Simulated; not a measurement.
# SnH+ (singlet): correlated methods under varied settings at distance Sn1–H2 = 2.863 Å

Aim: run SnH+ (singlet) at one geometry under a spread of methods and options, and see what each costs and gives.

The runs use an electronic-structure code, Gaussian basis; the settings change from run to run.

17 further runs of the same task are left out: 15 that didn't finish, 2 set aside as unsound or not needed.

## 1. The geometry

The geometry derives from a PBE0/def2-TZVP stationary point (not a proven minimum). One bond is set to the value named and the two fragments are kept rigid. No spin-orbit coupling is included. Elements past krypton take def2 core potentials.

2 atoms, charge 1, spin multiplicity 1.

Atoms are counted from 1 here; the program's logs count them from 0.

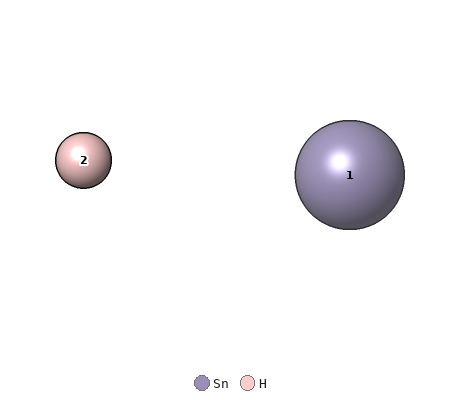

The geometry (tin purple, hydrogen pink); atoms are numbered from 1 in the order of the file.

## 2. MP2 on RHF/def2-TZVPP

File in.yaml:

```yaml
crystal:
  periodic: [false, false, false]
  atoms:
    - {symbol: Sn, position_ang: [0.000000, 0.000000, 0.000000]}
    - {symbol: H, position_ang: [0.000000, 0.000000, 2.863000]}
basis:
  gaussian: {orbitals: def2-TZVPP}
total_charge: 1
magnetization: {spin_polarized: false}
correlation: {method: mp2, electrons: valence}
scf: {lower_state_search: light}
```

On the command line:

```bash
$ dft run in.yaml --threads 1 --pin off --events-out ev --progress --plain --max-ram 2393MiB
```

The program printed:

```text
Functional definition: HF
  name "HF"
  cite "Fock, Z. Phys. 61, 126 (1930) doi:10.1007/BF01340294"
  parent pbe
  exchange = exact_x
  correlation = 0
547 factors; integrals over basis functions are off by at most 9.1e-4 eV
mean field evaluation 1: about -5809.7441 eV, gradient 1.2e1 eV
mean field evaluation 2: about -5809.7412 eV, gradient 1.2e1 eV
mean field evaluation 4: about -5811.0364 eV, gradient 1.3e0 eV
mean field evaluation 8: about -5811.0468 eV, gradient 3.2e-5 eV
mean field -5811.04681563 eV, -213.5520316053 hartree, gradient 1.2e-6 eV, S^2 0.000000; 0 other end points of the search recorded, 0 dependent functions left out; unrestricted orbitals would lower it
mean field evaluation 16: about -5811.4963 eV, gradient 5.3e0 eV
unrestricted determinant -5812.18056692 eV, -213.5936961968 hartree, S^2 0.8393
4 core orbitals not correlated: weight in the atoms' cores, before any rotation towards them, 1.000 or more for the frozen orbitals, at most 0.000 for the correlated occupied ones
reference -5811.04681563 eV, -213.5520316053 hartree; 7, 7 occupied and 53, 53 virtual orbitals, 547 factors
second order -7.80430979 eV of doubles, -0.00000000 eV of singles
Total energy: -5818.85112542 eV, -213.8388347001 hartree
```

Wall time 0.93 s (1 thread of Arm Neoverse V1, shared host).

## 3. CCSDT/def2-SVP

File in.yaml:

```yaml
crystal:
  periodic: [false, false, false]
  atoms:
    - {symbol: Sn, position_ang: [0.000000, 0.000000, 0.000000]}
    - {symbol: H, position_ang: [0.000000, 0.000000, 2.863000]}
basis:
  gaussian: {orbitals: def2-SVP}
total_charge: 1
magnetization: {spin_polarized: true, initial_magnetization: 0}
hamiltonian: {xc: {name: B3LYP}}
correlation: {method: ccsdt, electrons: valence}
```

Launched as before.

The program printed, shortened:

```text
Functional definition: B3LYP
  name "B3LYP"
  cite "Stephens, Devlin, Chabalowski & Frisch, J. Phys. Chem. 98, 11623 (1994) doi:10.1021/j100096a001"
  cite "Becke, Phys. Rev. A 38, 3098 (1988) doi:10.1103/PhysRevA.38.3098"
  cite "Lee, Yang & Parr, Phys. Rev. B 37, 785 (1988) doi:10.1103/PhysRevB.37.785"
  cite "Vosko, Wilk & Nusair, Can. J. Phys. 58, 1200 (1980) doi:10.1139/p80-159"
[...]
653 factors; integrals over basis functions are off by at most 1.5e-7 eV
[...]
mean field -5839.00506374 eV, -214.5794782727 hartree, gradient 1.4e-6 eV, S^2 0.411378; 10 other end points of the search recorded, 0 dependent functions left out
4 core orbitals not correlated: weight in the atoms' cores, before any rotation towards them, 1.000 or more for the frozen orbitals, at most 0.000 for the correlated occupied ones
reference -5811.39011822 eV, -213.5646477429 hartree; 7, 7 occupied and 20, 20 virtual orbitals, 653 factors
second order -1.76064616 eV of doubles, -0.29272443 eV of singles
cycle   1  -2.33640211 eV  change   -2.7e-1 eV  update   7.0e-2
[...]
cycle  16  -2.86397213 eV  change    8.5e-7 eV  update   1.1e-6
Total energy: -5814.25409035 eV, -213.6698967772 hartree
```

Wall time 8.5 s (1 thread of Arm Neoverse V1, shared host).

From the report: ⟨S²⟩ of the determinant 0.411 (pure singlet: 0.00); correlation -2.8640 eV; T1 0.052; largest double amplitude 0.46. The orbitals are Kohn-Sham ones, so correlation energy and T1 don't compare with those on Hartree-Fock orbitals.

## 4. HF/def2-TZVP

File in.yaml:

```yaml
crystal:
  periodic: [false, false, false]
  atoms:
    - {symbol: Sn, position_ang: [0.000000, 0.000000, 0.000000]}
    - {symbol: H, position_ang: [0.000000, 0.000000, 2.863000]}
basis:
  gaussian: {orbitals: def2-TZVP}
total_charge: 1
magnetization: {spin_polarized: false}
hamiltonian: {xc: hf}
scf: {lower_state_search: full}
output: {orbitals: {seedname: orbitals}}
```

Same command.

The program printed:

```text
Functional definition: HF
  name "HF"
  cite "Fock, Z. Phys. 61, 126 (1930) doi:10.1007/BF01340294"
  parent pbe
  exchange = exact_x
  correlation = 0
572 factors; their error is unknown
mean field evaluation 1: about -5809.3661 eV, gradient 1.2e1 eV
mean field evaluation 2: about -5810.5510 eV, gradient 6.7e0 eV
mean field evaluation 4: about -5810.6794 eV, gradient 5.7e-1 eV
mean field evaluation 8: about -5811.0326 eV, gradient 1.2e-1 eV
mean field -5811.03267238 eV, -213.5515118507 hartree, gradient 2.4e-5 eV, S^2 0.000000; 0 other end points of the search recorded, 0 dependent functions left out
reference -5811.03267238 eV, -213.5515118507 hartree; 11, 11 occupied and 45, 45 virtual orbitals, 572 factors
Total energy: -5811.03267238 eV, -213.5515118507 hartree
```

Run time: 0.21 s. Hardware: 1 thread of Arm Neoverse V1, shared host.

## 5. BCCD on RHF/def2-TZVPP

File in.yaml:

```yaml
crystal:
  periodic: [false, false, false]
  atoms:
    - {symbol: Sn, position_ang: [0.000000, 0.000000, 0.000000]}
    - {symbol: H, position_ang: [0.000000, 0.000000, 2.863000]}
basis:
  gaussian: {orbitals: def2-TZVPP}
total_charge: 1
magnetization: {spin_polarized: false}
hamiltonian: {pseudopotentials: {relativity: scalar}}
correlation: {method: bccd, electrons: outside_noble_gas}
accuracy: high
output: {forces: true}
```

Same command.

The program printed, shortened:

```text
Functional definition: HF
  name "HF"
  cite "Fock, Z. Phys. 61, 126 (1930) doi:10.1007/BF01340294"
  parent pbe
[...]
1026 factors; integrals over basis functions are off by at most 3.6e-9 eV
[...]
mean field -5811.04687211 eV, -213.5520336810 hartree, gradient 3.5e-8 eV, S^2 0.000000; 0 other end points of the search recorded, 0 dependent functions left out; unrestricted orbitals would lower it
[...]
unrestricted determinant -5812.18072980 eV, -213.5937021826 hartree, S^2 0.8393
9 core orbitals not correlated: weight in the atoms' cores, before any rotation towards them, 1.000 or more for the frozen orbitals, at most 0.000 for the correlated occupied ones
reference -5811.04687211 eV, -213.5520336810 hartree; 2, 2 occupied and 53, 53 virtual orbitals, 1026 factors
second order -1.88945342 eV of doubles, -0.00000000 eV of singles
cycle   1  -2.35684402 eV  change   -4.7e-1 eV  update   1.0e-1
[...]
cycle  23  -2.81051074 eV  change  -2.6e-10 eV  update  1.7e-10
WARN: these amplitudes may be one of several solutions (largest doubles amplitude 0.37, level shift 0.02 eV)
[...]
Total energy: -5813.85738285 eV, -213.6553180457 hartree
Relativity: scalar
Atom 0 at     0.000000     0.000000     0.000000 Å, force     0.000000     0.000000     1.570449 eV/Å
Atom 1 at     0.000000     0.000000     2.863000 Å, force    -0.000000    -0.000000    -1.570449 eV/Å
Dipole moment:    -0.000000    -0.000000    -0.142095 e Å
```

Run time: 6.5 s. Hardware: 1 thread of Arm Neoverse V1, shared host; peak memory 0.28 GiB.

From the report: correlation -2.8105 eV; largest double amplitude 0.37. The report flags that the cluster equations may have other roots.

## 6. CCSD(T) on RHF/def2-TZVPP

File in.yaml:

```yaml
crystal:
  periodic: [false, false, false]
  atoms:
    - {symbol: Sn, position_ang: [0.000000, 0.000000, 0.000000]}
    - {symbol: H, position_ang: [0.000000, 0.000000, 2.863000]}
basis:
  gaussian: {orbitals: def2-TZVPP}
total_charge: 1
magnetization: {spin_polarized: false}
correlation: {method: ccsd_t, electrons: all, diis_vectors: 12}
scf: {lower_state_search: off}
```

The command is unchanged.

The program printed, shortened:

```text
Functional definition: HF
  name "HF"
  cite "Fock, Z. Phys. 61, 126 (1930) doi:10.1007/BF01340294"
  parent pbe
[...]
547 factors; integrals over basis functions are off by at most 9.1e-4 eV
[...]
mean field -5811.04681563 eV, -213.5520316053 hartree, gradient 1.2e-6 eV, S^2 0.000000; 0 other end points of the search recorded, 0 dependent functions left out
reference -5811.04681563 eV, -213.5520316053 hartree; 11, 11 occupied and 53, 53 virtual orbitals, 547 factors
second order -9.54524491 eV of doubles, -0.00000000 eV of singles
cycle   1  -9.29154952 eV  change    2.5e-1 eV  update   1.1e-1
[...]
cycle  10  -9.88551129 eV  change    6.6e-6 eV  update   9.2e-6
perturbative correction -0.37852768 eV, -0.0139106357 hartree
WARN: these amplitudes may be one of several solutions (largest doubles amplitude 0.35, level shift 0.02 eV)
Total energy: -5821.31085460 eV, -213.9292280804 hartree
Checks for a lower state left out: stability, starts, cluster_reference, orbital_swaps, neighbouring_geometries, increment
```

Run time: 1.8 s. Hardware: 1 thread of Arm Neoverse V1, shared host.

From the report: correlation -10.2640 eV; T1 0.020; largest double amplitude 0.35. The report flags that the cluster equations may have other roots.

## 7. The runs in one table

 † marks a result that the program doubts.

| level | correlated | functions | energy (eV) | time |
| --- | --- | --- | --- | --- |
| MP2 on RHF/def2-TZVPP | valence | 64 | -5818.8511 | 0.93 s |
| CCSDT/def2-SVP (on B3LYP orbitals) | valence | 31 | -5814.2541 | 8.5 s |
| HF/def2-TZVP |  | 56 | -5811.0327 | 0.21 s |
| BCCD on RHF/def2-TZVPP (relativity set) † | outside noble gas | 64 | -5813.8574 | 6.5 s |
| CCSD(T) on RHF/def2-TZVPP † | all | 64 | -5821.3109 | 1.8 s |

## 8. Outcome

| quantity | value |
| --- | --- |
| runs | 5 |
| quickest | HF/def2-TZVP, 0.21 s |
| slowest | CCSDT/def2-SVP (on B3LYP orbitals), 8.5 s |

What this shows: Total energies in different bases, with other cores or another treatment of relativity can't be set against each other. CCSDT/def2-SVP (on B3LYP orbitals) took 40 times as long as HF/def2-TZVP; the jobs differ in more than the method.
